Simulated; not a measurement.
Input

```
crystal:
  lattice:
    - [3.833939426, 0.0, 5.0580666287]
    - [0.0, 6.846, 0.0]
    - [-5.534060574, 0.0, 5.0580666287]
  atoms:
    - { symbol: Cu, position: [0.125, 0.125, 0.875], spin: -1.0 }
    - { symbol: Cu, position: [0.125, 0.625, 0.875], spin: -1.0 }
    - { symbol: Cu, position: [0.625, 0.125, 0.375], spin: -1.0 }
    - { symbol: Cu, position: [0.625, 0.625, 0.375], spin: -1.0 }
    - { symbol: Cu, position: [0.375, 0.375, 0.625], spin: -1.0 }
    - { symbol: Cu, position: [0.375, 0.875, 0.625], spin: -1.0 }
    - { symbol: Cu, position: [0.875, 0.375, 0.125], spin: -1.0 }
    - { symbol: Cu, position: [0.875, 0.875, 0.125], spin: -1.0 }
    - { symbol: Cu, position: [0.375, 0.375, 0.125], spin: 1.0 }
    - { symbol: Cu, position: [0.375, 0.875, 0.125], spin: -1.0 }
    - { symbol: Cu, position: [0.875, 0.375, 0.625], spin: 1.0 }
    - { symbol: Cu, position: [0.875, 0.875, 0.625], spin: -1.0 }
    - { symbol: Cu, position: [0.125, 0.125, 0.375], spin: 1.0 }
    - { symbol: Cu, position: [0.125, 0.625, 0.375], spin: 1.0 }
    - { symbol: Cu, position: [0.625, 0.125, 0.875], spin: 1.0 }
    - { symbol: Cu, position: [0.625, 0.625, 0.875], spin: 1.0 }
    - { symbol: O, position: [0.125, 0.2092, 0.125] }
    - { symbol: O, position: [0.125, 0.7092, 0.125] }
    - { symbol: O, position: [0.625, 0.2092, 0.625] }
    - { symbol: O, position: [0.625, 0.7092, 0.625] }
    - { symbol: O, position: [0.375, 0.4592, 0.875] }
    - { symbol: O, position: [0.375, 0.9592, 0.875] }
    - { symbol: O, position: [0.875, 0.4592, 0.375] }
    - { symbol: O, position: [0.875, 0.9592, 0.375] }
    - { symbol: O, position: [0.375, 0.2908, 0.375] }
    - { symbol: O, position: [0.375, 0.7908, 0.375] }
    - { symbol: O, position: [0.875, 0.2908, 0.875] }
    - { symbol: O, position: [0.875, 0.7908, 0.875] }
    - { symbol: O, position: [0.125, 0.0408, 0.625] }
    - { symbol: O, position: [0.125, 0.5408, 0.625] }
    - { symbol: O, position: [0.625, 0.0408, 0.125] }
    - { symbol: O, position: [0.625, 0.5408, 0.125] }
magnetization:
  spin_polarized: true
scf:
  occupations: { method: gaussian, width: 0.02 }
output:
  forces: true
  stress: true
  populations: true
  write_density: true
  write_potential: true
  elf: true
  volumetric_format: npy
hamiltonian:
  xc: hse06
kpoints:
  mp_grid: { grid: [2, 2, 2] }
```

Command:

```sh
dft run input.yaml --threads 8 --pin off --max-ram 24576MiB --backend cpu --events-out ev --progress --plain --runs-dir out
```

Space group C2/c; the program warned that a starting moment wasn't kept; spin-polarised.

Level of theory: DFT HSE06, scalar-relativistic, plane waves, PAW.

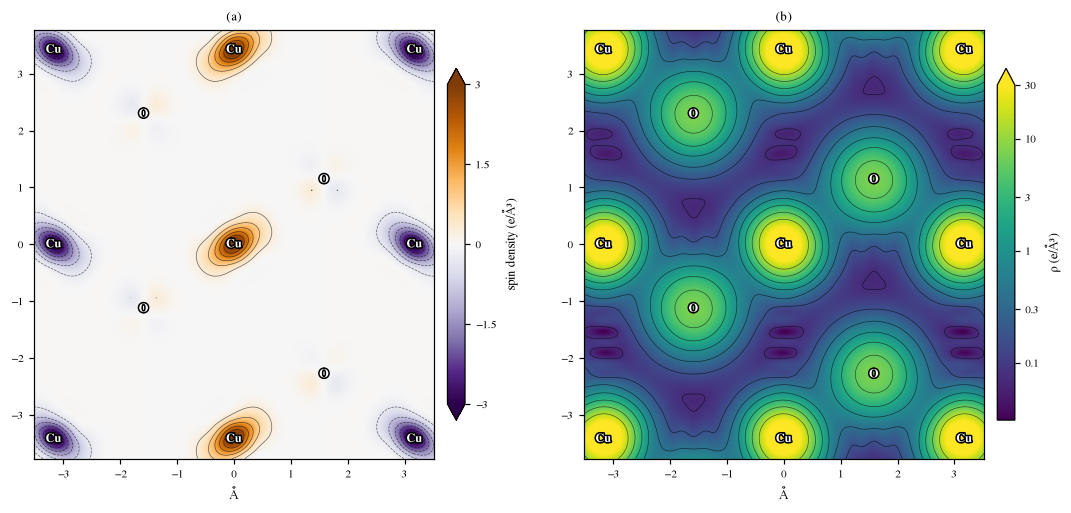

CuO. (a) spin density (up minus down); (b) valence charge density (pseudo) on the (001) plane of the calculation cell.

In a PAW calculation such maps are meaningful between the atoms, not at the nuclei.

**Read the bonding off the picture.**

- The section cuts through Cu and O sites.
- Cu–O (1.95 Å): ρ is about 0.64 e/Å³ halfway.
- Between the atoms the lowest density in this plane is 0.03 e/Å³.
- The spin density sits on Cu: +0.7 μB (×8) and −0.7 μB (×8) in one cell of 32 atoms: antiferromagnetic in this solution, which needn't be the ground state, with some nearest magnetic neighbours parallel and some opposed. The cell of the calculation (32 atoms) carries 0.0 μB of net spin moment.

**Does the calculation make it a metal, or give it a gap?**

It is gapped, with a Kohn–Sham gap of 2.8 eV on the k-point mesh (the band edges may lie off the mesh, which would make the gap smaller).

The HSE06 single point behind this (32 atoms in its input) needed 5.2 min of wall time on 8 threads of Intel Xeon 6975P-C (Granite Rapids), with a peak memory of 8.6 GiB. The host was shared, and the program was a development build.
